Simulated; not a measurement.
**H_F (+1) in a 54-atom cell of LiF (Fm-3m)**

Aim: the structure, spin and electronic states of H_F in LiF (Fm-3m) with charge +1. The model is a cell of 54 host atoms with 1 F taken out and 1 H put in.

Program: an electronic-structure code. Level of theory: plane-wave PAW DFT, PBEsol and HSE06; relaxation and single points of a defect supercell at fixed charge in a uniform background. Results are calculated unless marked as measured.

**1. The starting structure**

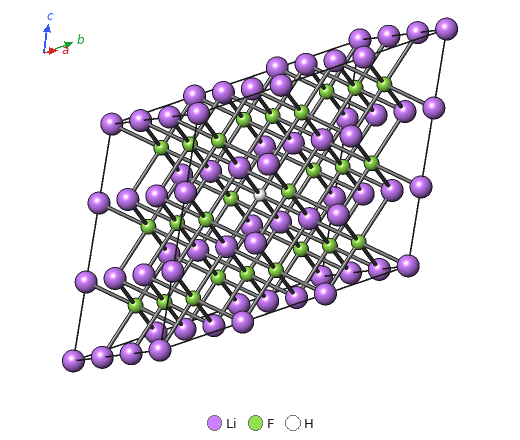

Start, viewed slightly off an axis; lithium purple, fluorine green, hydrogen white. Bonds to atoms that aren't drawn are left out. Some periodic images of atoms are drawn too.

The cell holds 54 atoms: 27 Li, 26 F and 1 H. Cell: a = 8.499 Å, b = 8.499 Å, c = 8.499 Å, α = 60.0°, β = 60.0°, γ = 60.0°. It derives from LiF (space group Fm-3m). Nearest the centre at fractional (0.500, 0.500, 0.500): H28 at 0.00 Å, Li47 at 2.00 Å, Li45 at 2.00 Å, Li51 at 2.00 Å, Li35 at 2.00 Å, Li33 at 2.00 Å, Li29 at 2.00 Å, F44 at 2.83 Å. The cell carries charge +1.

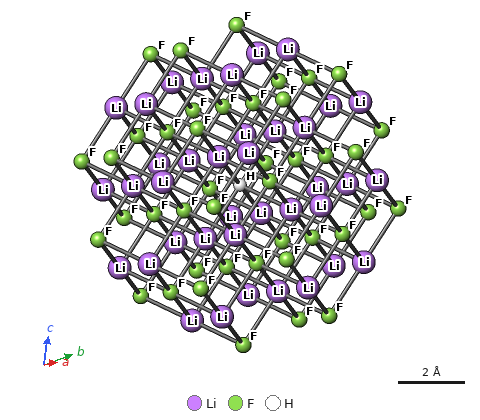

The atoms within 5 Å of the centre.

Coordinates:

```xyz
54
Lattice="0.0000 6.0099 6.0099 6.0099 0.0000 6.0099 6.0099 6.0099 0.0000" Properties=species:S:1:pos:R:3 pbc="T T T"
Li    0.0000    0.0000    0.0000
F     2.0033    2.0033    2.0033
Li    2.0033    2.0033    0.0000
F     4.0066    4.0066    2.0033
Li    4.0066    4.0066    0.0000
F     6.0099    6.0099    2.0033
Li    2.0033    0.0000    2.0033
F     4.0066    2.0033    4.0066
Li    4.0066    2.0033    2.0033
F     6.0099    4.0066    4.0066
Li    6.0099    4.0066    2.0033
F     8.0132    6.0099    4.0066
Li    4.0066    0.0000    4.0066
F     6.0099    2.0033    6.0099
Li    6.0099    2.0033    4.0066
F     8.0132    4.0066    6.0099
Li    8.0132    4.0066    4.0066
F    10.0165    6.0099    6.0099
Li    0.0000    2.0033    2.0033
F     2.0033    4.0066    4.0066
Li    2.0033    4.0066    2.0033
F     4.0066    6.0099    4.0066
Li    4.0066    6.0099    2.0033
F     6.0099    8.0132    4.0066
Li    2.0033    2.0033    4.0066
F     4.0066    4.0066    6.0099
Li    4.0066    4.0066    4.0066
H     6.0099    6.0099    6.0099
Li    6.0099    6.0099    4.0066
F     8.0132    8.0132    6.0099
Li    4.0066    2.0033    6.0099
F     6.0099    4.0066    8.0132
Li    6.0099    4.0066    6.0099
F     8.0132    6.0099    8.0132
Li    8.0132    6.0099    6.0099
F    10.0165    8.0132    8.0132
Li    0.0000    4.0066    4.0066
F     2.0033    6.0099    6.0099
Li    2.0033    6.0099    4.0066
F     4.0066    8.0132    6.0099
Li    4.0066    8.0132    4.0066
F     6.0099   10.0165    6.0099
Li    2.0033    4.0066    6.0099
F     4.0066    6.0099    8.0132
Li    4.0066    6.0099    6.0099
F     6.0099    8.0132    8.0132
Li    6.0099    8.0132    6.0099
F     8.0132   10.0165    8.0132
Li    4.0066    4.0066    8.0132
F     6.0099    6.0099   10.0165
Li    6.0099    6.0099    8.0132
F     8.0132    8.0132   10.0165
Li    8.0132    8.0132    8.0132
F    10.0165   10.0165   10.0165
```

Screening for the image-charge correction: ε∞ = 2.09, ε0 = 9.46, from a response run on this crystal (DFPT, PBEsol) at that run's own cell.

The cell's shortest repeat is 8.5 Å.

The total moment is held at 1 μB.

**2. Relaxing the atoms, PBEsol**

Random displacements of about 0.05 Å break the site symmetry at the start, so that the relaxation can reach a distorted minimum if there is one. Forces are taken at one point at (¼, ¼, ¼). The cell holds 1 electron fewer than the neutral one, with a uniform background that keeps it neutral on the whole. The electron count is odd, so at least one spin is unpaired; this run locks the moment at 1 μB.

File qp1_M1.relax/input.yaml:

```yaml
crystal:
  lattice:
    - [0.0, 2.00329385, 2.00329385]
    - [2.00329385, 0.0, 2.00329385]
    - [2.00329385, 2.00329385, 0.0]
  atoms:
    - { symbol: Li, position: [0.0, 0.0, 0.0] }
    - { symbol: F, position: [0.5, 0.5, 0.5] }
  supercell: [3, 3, 3]
  defects: [{ substitution: { at: 27, symbol: H } }]
total_charge: 1
basis:
  ecutwfc: 420
  xc_grid: 2
hamiltonian:
  xc: pbesol
  pseudopotentials: { kind: paw, paw: { folder: soft_1 }, xc_functional: pbe }
kpoints:
  mp_grid: { grid: [1, 1, 1], shift: [0.25, 0.25, 0.25] }
magnetization:
  spin_polarized: true
  initial_magnetization: 1
  spin_locking: { lock_magnetization: hard }
scf:
  occupations: { method: fixed }
  max_iter: 80
output:
  forces: true
  charged_corrections:
    epsilon: 2.09
    static_epsilon: 9.46
    defect_position: [0.5, 0.5, 0.5]
relax:
  f_tol: 0.02
  max_steps: 60
  random_displacement: { amplitude: 0.05, seed: 3660 }
checkpoint:
  write: "../qp1_M1.relax.run"
  compress: false
  write_wavefunctions: true
  write_every: 100000
```

The run is started by

```sh
dft run input.yaml --threads 4 --pin off --max-ram 14131MiB --backend cpu --events-out ev --progress --plain --runs-dir out
```

Numbers of over 12 decimals in the logs are rounded to 6 here.

Output:

```text
[... repeated set-up lines and file paths are left out, and long positions are rounded to six places ...]
Engine: dft, aarch64-unknown-linux-gnu
Pseudopotentials: kind: paw
Pseudopotential: Li, paw, valence charge 3, recommended cutoff 420 eV (normal), soft_1/Li.paw
Pseudopotential: F, paw, valence charge 7, recommended cutoff 420 eV (normal), soft_1/F.paw
Pseudopotential: H, paw, valence charge 1, recommended cutoff 420 eV (normal), soft_1/H.paw
Functional definition: PBEsol
  exchange = pbesol_x
  correlation = pbesol_c
Crystal: 54 atoms, lattice volume = 434.138 Å³
Basis set: ecut = 420 eV, 8441 PW (Γ), exchange–correlation on 120×120×120 points (8 copies of the dense FFT grid, shifted against one another)
Bands: 186, of which v1, the nominal top of the filled ones, is band 132 counted from 1 (131 counted from 0)
Symmetry: 1 space group operations
k-points: 1
Non-local potential: Li, projectors of the file, l = 0: 3, l = 1: 2, l = 2: 1
Non-local potential: F, projectors of the file, l = 0: 2, l = 1: 2, l = 2: 1
Non-local potential: H, projectors of the file, l = 0: 2, l = 1: 1
PAW form: soft (Blöchl's): semilocal exchange-correlation on the pseudo side does not see the compensation charge
PAW frozen core: F, regenerated for the run's functional, and the local potential with it (the file was generated under x = pbe(κ = 0.804, μ = 0.219515), c = pbe(β = 0.066725))
PAW one-centre angular grid: Li, 110 points (default); XC on 64 Gauss nodes
PAW one-centre angular grid: F, 110 points (default); XC on 64 Gauss nodes
PAW one-centre angular grid: H, 110 points (default); XC on 64 Gauss nodes
Initial density: superposition of atomic densities (chi_scale 0.1, normalization cell, long waves kept (reshape's long-wave potential 0.34 eV rms))
Starting moments: Σ|m| = 1 μB on 54 of 54 sites
Initial wavefunctions: pseudopotential atomic-orbital guess
Functional: x = pbesol(κ = 0.804, μ = 0.123457), c = pbesol(β = 0.046)
SCF iter   1: F=—  HF=-26389.445556 eV  |F-HF|=—  |Δ(HF+E_count)|=         —  Δρ=3.76e-2 (↑3.07e-2 ↓3.76e-2)  dr2=1.38e1  dr2_m=1.74e-1  M=1.000 μB ∫|m|=1.022 μB  β_m=0.30  ethr=3.10e-3  ⟨swp⟩=4.0  Hψ=1124  notcnv=0  defer=100
preconditioner: auto → Resta (q_TF=auto, 2.510 Å⁻¹)  ε∞=2.8  [insulator: Δε(μ)=0.042 eV  Ē_g=19.303 eV  n_scr=112 (ndim 8)  ℏωp=25.8 eV  f_vac=0.000  ε∞_Penn≈2.8]
spin=Collinear: Resta preconditioning applied to the charge; magnetization (m = ρ↑ − ρ↓) channel mixes plain (no charge-response kernel on spin).
SCF iter   2: F=—  HF=-26389.465906 eV  |F-HF|=—  |Δ(HF+E_count)|=   2.03e-2  Δρ=2.55e-2 (↑2.14e-2 ↓2.55e-2)  dr2=4.70e0  dr2_m=2.16e-1  M=1.000 μB ∫|m|=1.043 μB  β_m=0.42  ethr=3.10e-3  ⟨swp⟩=2.0  Hψ=396  notcnv=0  defer=101
SCF iter   3: F=—  HF=-26390.812513 eV  |F-HF|=—  |Δ(HF+E_count)|=    1.35e0  Δρ=1.58e-2 (↑1.36e-2 ↓1.58e-2)  dr2=1.92e0  dr2_m=1.07e-1  M=1.000 μB ∫|m|=1.040 μB  β_m=0.71  ethr=1.79e-3  ⟨swp⟩=2.0  Hψ=394  notcnv=0  defer=103
SCF iter   4: F=—  HF=-26391.566428 eV  |F-HF|=—  |Δ(HF+E_count)|=   7.54e-1  Δρ=7.85e-3 (↑6.47e-3 ↓7.85e-3)  dr2=5.11e-1  dr2_m=6.86e-3  M=1.000 μB ∫|m|=1.042 μB  β_m=0.59  ethr=7.29e-4  ⟨swp⟩=2.5  Hψ=444  notcnv=0  defer=102
SCF iter   5: F=—  HF=-26391.458851 eV  |F-HF|=—  |Δ(HF+E_count)|=   1.08e-1  Δρ=1.27e-3 (↑1.19e-3 ↓1.27e-3)  dr2=2.14e-2  dr2_m=8.06e-4  M=1.000 μB ∫|m|=1.043 μB  β_m=0.68  ethr=1.94e-4  ⟨swp⟩=2.0  Hψ=534  notcnv=0  defer=105
SCF iter   6: F=—  HF=-26391.466200 eV  |F-HF|=—  |Δ(HF+E_count)|=   7.35e-3  Δρ=8.05e-4 (↑6.49e-4 ↓8.05e-4)  dr2=6.96e-3  dr2_m=2.13e-4  M=1.000 μB ∫|m|=1.041 μB  β_m=0.65  ethr=8.12e-6  ⟨swp⟩=2.5  Hψ=528  notcnv=0  defer=105
SCF iter   7: F=—  HF=-26391.466926 eV  |F-HF|=—  |Δ(HF+E_count)|=   7.26e-4  Δρ=2.65e-4 (↑1.05e-4 ↓2.65e-4)  dr2=4.07e-4  dr2_m=6.35e-5  M=1.000 μB ∫|m|=1.041 μB  β_m=0.77  ethr=2.64e-6  ⟨swp⟩=2.0  Hψ=473  notcnv=0  defer=105
SCF iter   8: F=—  HF=-26391.466943 eV  |F-HF|=—  |Δ(HF+E_count)|=   1.63e-5  Δρ=1.12e-4 (↑6.03e-5 ↓1.12e-4)  dr2=1.01e-4  dr2_m=9.73e-6  M=1.000 μB ∫|m|=1.041 μB  β_m=0.77  ethr=1.55e-7  ⟨swp⟩=2.0  Hψ=454  notcnv=0  defer=105
SCF iter   9: F=—  HF=-26391.466928 eV  |F-HF|=—  |Δ(HF+E_count)|=   1.47e-5  Δρ=5.47e-5 (↑3.40e-5 ↓5.47e-5)  dr2=2.66e-5  dr2_m=1.80e-6  M=1.000 μB ∫|m|=1.041 μB  β_m=0.67  ethr=3.83e-8  ⟨swp⟩=2.0  Hψ=477  notcnv=0  defer=105
SCF iter  10: F=-26391.466920 eV  HF=-26391.466920 eV  |F-HF|=1.82e-7  |Δ(HF+E_count)|=   8.07e-6  Δρ=1.12e-5 (↑1.12e-5 ↓1.02e-5)  dr2=1.28e-6  dr2_m=2.47e-8  M=1.000 μB ∫|m|=1.041 μB  ethr=3.80e-9  ⟨swp⟩=3.0  Hψ=800  notcnv=0
SCF 1 converged in 10 iterations: F = -26391.466920 eV  dr2 = 1.28e-6
  greatest PAW one-centre occupation: 1.000 electrons in one spin orbital (limit 2), on the Li atom at site 12 (counted from 0), in its partial waves of l = 0
relax step   1: F+E_penalty+E_count = -26391.46692023 eV  Δ(F+E_penalty+E_count) = +0.000e0 eV  max|allowed force component| = 1.462e0 eV/Å  Δτ_max = 0.0000 Å  (10 SCF iters, dr2 threshold 1.00e-5 eV, accepted)
[... the SCF cycles and remarks between the steps are left out from here to the last step ...]
relax step   2: F+E_penalty+E_count = -26392.41374888 eV  Δ(F+E_penalty+E_count) = -9.468e-1 eV  max|allowed force component| = 7.253e-1 eV/Å  Δτ_max = 0.1349 Å  (6 SCF iters, dr2 threshold 1.00e-4 eV, accepted)
relax step   3: F+E_penalty+E_count = -26392.74123388 eV  Δ(F+E_penalty+E_count) = -3.275e-1 eV  max|allowed force component| = 1.160e-1 eV/Å  Δτ_max = 0.1154 Å  (6 SCF iters, dr2 threshold 3.29e-5 eV, accepted)
relax step   4: F+E_penalty+E_count = -26392.75006671 eV  Δ(F+E_penalty+E_count) = -8.833e-3 eV  max|allowed force component| = 5.818e-3 eV/Å  Δτ_max = 0.0169 Å  (5 SCF iters, dr2 threshold 8.41e-7 eV, accepted)
iter 1 solved again at ethr=1.75e-10 eV; its pass at ethr=3.10e-3 eV (dr2=4.61e-7 eV) is discarded
SCF iter   1: F=—  HF=-26392.750067 eV  |F-HF|=—  |Δ(HF+E_count)|=         —  Δρ=6.28e-6 (↑6.11e-6 ↓6.28e-6)  dr2=4.62e-7  dr2_m=1.56e-9  M=1.000 μB ∫|m|=1.030 μB  β_m=0.30  ethr=1.75e-10  ⟨swp⟩=1.0  Hψ=912  notcnv=0  defer=96
SCF iter   2: F=—  HF=-26392.750067 eV  |F-HF|=—  |Δ(HF+E_count)|=   5.05e-8  Δρ=4.10e-6 (↑3.95e-6 ↓4.10e-6)  dr2=2.31e-7  dr2_m=1.03e-9  M=1.000 μB ∫|m|=1.030 μB  β_m=0.57  ethr=1.75e-10  ⟨swp⟩=1.0  Hψ=276  notcnv=0  defer=96
SCF iter   3: F=-26392.750067 eV  HF=-26392.750067 eV  |F-HF|=4.34e-9  |Δ(HF+E_count)|=   1.05e-7  Δρ=1.36e-6 (↑1.36e-6 ↓1.36e-6)  dr2=3.57e-8  dr2_m=1.73e-10  M=1.000 μB ∫|m|=1.030 μB  ethr=3.80e-11  ⟨swp⟩=1.5  Hψ=886  notcnv=0
SCF 5 converged in 3 iterations: F = -26392.750067 eV  dr2 = 3.57e-8
relax step   5: F+E_penalty+E_count = -26392.75006683 eV  Δ(F+E_penalty+E_count) = -1.207e-7 eV  max|allowed force component| = 5.800e-3 eV/Å  Δτ_max = 0.0000 Å  (3 SCF iters, accepted)
NSCF: frozen V_eff on 1 k-points
the band table was solved once a step of the walk had ended and its energy, with any forces and stress, was formed, with the checks that follow a solve (1810 applications of the Hamiltonian). They found nothing against the state; [...]
SCF converged after 3 iterations
Magnetization: 1.0000 μB (132.0000 up, 131.0000 down)
Absolute magnetization: 1.0286 μB (∫|ρ↑−ρ↓|, with the PAW one-centre terms)
Spin contamination: 0.0013 ħ² per cell (⟨S²⟩ above its minimum at these occupations)
Per-site moments (μB) at R_I (Å): [(1.9013079158800922e-5, 0.814402), (-1.2311558837997228e-5, 0.824561), (0.000254354, 0.824764), [... 51 left out ...]
Free energy (F): -26392.750067 eV
Harris-Foulkes:  -26392.750067 eV  (|F-HF|=4.34e-9)
Internal energy: -26392.750067 eV  (E = F + TS)
E sigma→0 (E₀):  -26392.750067 eV
Fermi energy:    0.868808 (↑ 0.863563, ↓ 0.868808) eV
--- Per-component energies (eV) ---
  E_band       = -3126.442182
  E_kinetic    = 5627.715555
  E_local      = -17435.566258  (includes V_loc(G=0)·N_el)
  E_nonlocal   = 1751.658647
  E_hartree    = 6082.868300
  E_xc         = -2241.928688
  E_vxc        = -2896.294273  (∫ρ·V_xc dr)
  E_paw        = -5765.655123  (= ΣΔE_a)
  E_vpaw       = -2339.716610  (= ΣTr[D̂ρ^β])
  E_aug_tail   = 0.025161  (compensation charges beyond the density's cutoff)
  E_ewald      = -14412.971170
  E_core_change = 1.103509  (= ΣΔE_core)
  E_smearing   = -0.000000  (= −TS)
  E_closure    = -0.000000  (closes the sum)
  E_deformation_potential = 15.646031  (in the stress; not in F)
  Σ components = -26392.750067   (vs F -26392.750067, Δ=0.00e0)
--- Forces (eV/Å), atoms counted from 1 ---
  atom   1  Li    -0.00056972     0.00049277    -0.00027663
  atom   2  F     -0.00106341     0.00053512     0.00151702
  [... 7 atoms left out ...]
  atom  10  F     -0.00007220     0.00131496     0.00188017
  [... 13 atoms left out ...]
  atom  24  F      0.00030661    -0.00228086    -0.00112543
  [... 1 atom left out ...]
  atom  26  F      0.00090560     0.00197799    -0.00141154
  [... 1 atom left out ...]
  atom  28  H     -0.00118715     0.00112175     0.00117837
  atom  29  Li    -0.00031717     0.00125001    -0.00273527
  [... 3 atoms left out ...]
  atom  33  Li    -0.00114771    -0.00148445     0.00273447
  [... 1 atom left out ...]
  atom  35  Li     0.00451629     0.00002736    -0.00044370
  [... 9 atoms left out ...]
  atom  45  Li    -0.00212432     0.00165939     0.00225634
  [... 1 atom left out ...]
  atom  47  Li    -0.00054822     0.00236055    -0.00011569
  [... 3 atoms left out ...]
  atom  51  Li    -0.00302587    -0.00163076     0.00349920
  [... 3 atoms left out ...]
  max |Σ_I F_I| component: 2.10e-5 eV/Å
--- Charged-cell corrections in eV (Makov–Payne, q = +1.000 e, ε = 9.460) ---
  F (periodic)     = -26392.750067  (uncorrected; the corrections below are reported, never added to it)
  E_corr1          = +0.290309  (monopole, q²α_M/2εL)
  F Makov-Payne    = -26392.459757  (F + E_corr1; no measured alignment; for a localised charge, not one spread in a band: unchecked)
  no potential alignment in this run, which stands beside a crystal: run the host's input off dft write-host-input, and read the two finished runs by dft place-levels (neither reads a slab, a wire or a sheet, whose cell leaves a vacuum)
--- Band table (eV) ---
  k-point 0 ↑: bands = ["-39.3406", "-39.3302", "-39.3282", "-39.3274", [... 178 left out ...] "18.3253", "18.3267", "18.3924", "18.3938"]
  k-point 0 ↓: bands = ["-39.3388", "-39.3284", "-39.3265", "-39.3257", [... 178 left out ...] "18.4099", "18.4109", "18.5410", "18.5430"]
--- Relaxed structure (5 steps of the walk, 5 accepted, 0 SCFs on fresh bases) ---
  F+E_penalty+E_count = -26392.75006683 eV   max|allowed force component| = 5.800e-3 eV/Å
  atoms:
    - { symbol: Li, position: [-0.000395, 7.664766029600022e-6, 0.000921] }
    - { symbol: F, position: [0.165941, 0.166370, 0.167277] }
    [... 7 atoms left out ...]
    - { symbol: F, position: [0.172483, 0.499967, 0.500945] }
    [... 13 atoms left out ...]
    - { symbol: F, position: [0.499673, 0.172791, 0.828136] }
    [... 1 atom left out ...]
    - { symbol: F, position: [0.499539, 0.500026, 0.173840] }
    [... 1 atom left out ...]
    - { symbol: H, position: [0.499174, 0.500138, 0.501077] }
    - { symbol: Li, position: [0.316144, 0.316561, 0.684365] }
    [... 3 atoms left out ...]
    - { symbol: Li, position: [0.316012, 0.683479, 0.317540] }
    [... 1 atom left out ...]
    - { symbol: Li, position: [0.316215, 0.683486, 0.684376] }
    [... 9 atoms left out ...]
    - { symbol: Li, position: [0.682991, 0.316570, 0.317444] }
    [... 1 atom left out ...]
    - { symbol: Li, position: [0.683158, 0.316533, 0.684337] }
    [... 3 atoms left out ...]
    - { symbol: Li, position: [0.682997, 0.683479, 0.317626] }
    [... 3 atoms left out ...]
```

Wall time 34 s (4 threads of Arm Neoverse V1, shared host); peak memory 1.2 GiB; 2.1 min of CPU time.

Relaxation path:

```csv
step,energy less that of the first step (eV),largest force component (eV/Å)
1,0.0000,1.4622
2,-0.9468,0.7253
3,-1.2743,0.1160
4,-1.2831,0.0058
5,-1.2831,0.0058
```

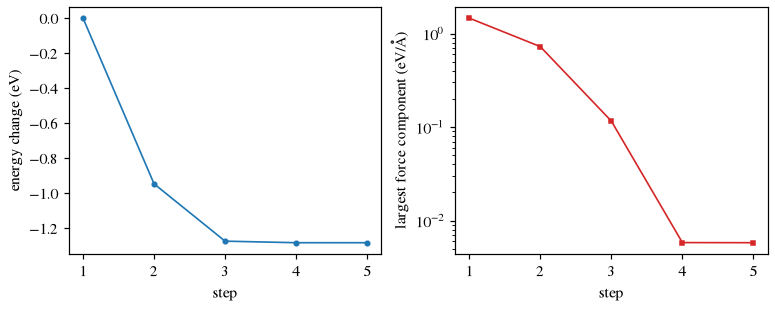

Energy and largest force along the relaxation.

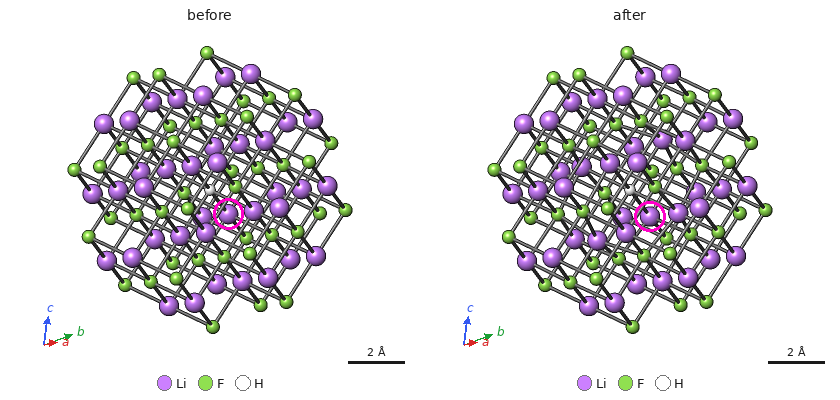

Before and after: the atoms that start within 5 Å of the centre. Li33, which moves most, is ringed if it is among them.

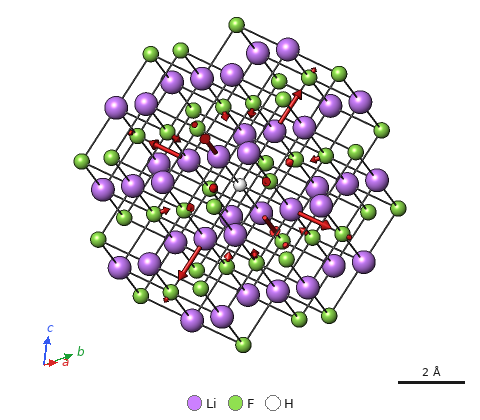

Displacements in the relaxation from the typed sites near the centre, exaggerated, the mean shift taken out; the longest in the cell stands for 0.20 Å.

The atoms that moved most (Å, from the sites as typed, ahead of the random displacement, the mean shift of all atoms taken out):

```csv
atom,dx,dy,dz,length
Li33,0.000,-0.202,-0.001,0.202
Li47,0.000,0.202,0.000,0.202
Li45,-0.202,-0.001,0.000,0.202
Li35,0.202,0.000,0.001,0.202
Li29,0.000,0.000,-0.202,0.202
Li51,0.001,0.001,0.201,0.201
F46,0.000,-0.038,-0.038,0.054
F26,0.038,0.037,0.000,0.053
```

The largest force component ends at 0.0058 eV/Å, within the tolerance of 0.02 eV/Å. The energy fell by 1.28 eV, counted from the randomly displaced start.

Neighbours of H28 at the end:

```csv
atom,distance (Å)
Li29,2.203
Li35,2.204
Li33,2.204
Li51,2.207
Li45,2.207
Li47,2.207
F10,2.778
F12,2.779
F16,2.779
F26,2.780
F30,2.781
F22,2.781
F24,2.781
F34,2.781
F32,2.781
F46,2.782
```

[end of part 1 of 2]

[Logs are printed without paths, hosts, clocks, repeated set-up lines and the standing remarks that a program may print on its own settings, such as how far it seeks lower states.]

[Hosts, paths, dates, database ids (printed as entryN), source tags and the programs' standing remarks are cut or masked in the printed files.]

[A defect's name tells the site on which it was built; relaxed atoms can leave that site.]

[For some hosts the program warned that the k-mesh of the response run may be too coarse for force constants and the static dielectric constant; such warnings are not shown here.]
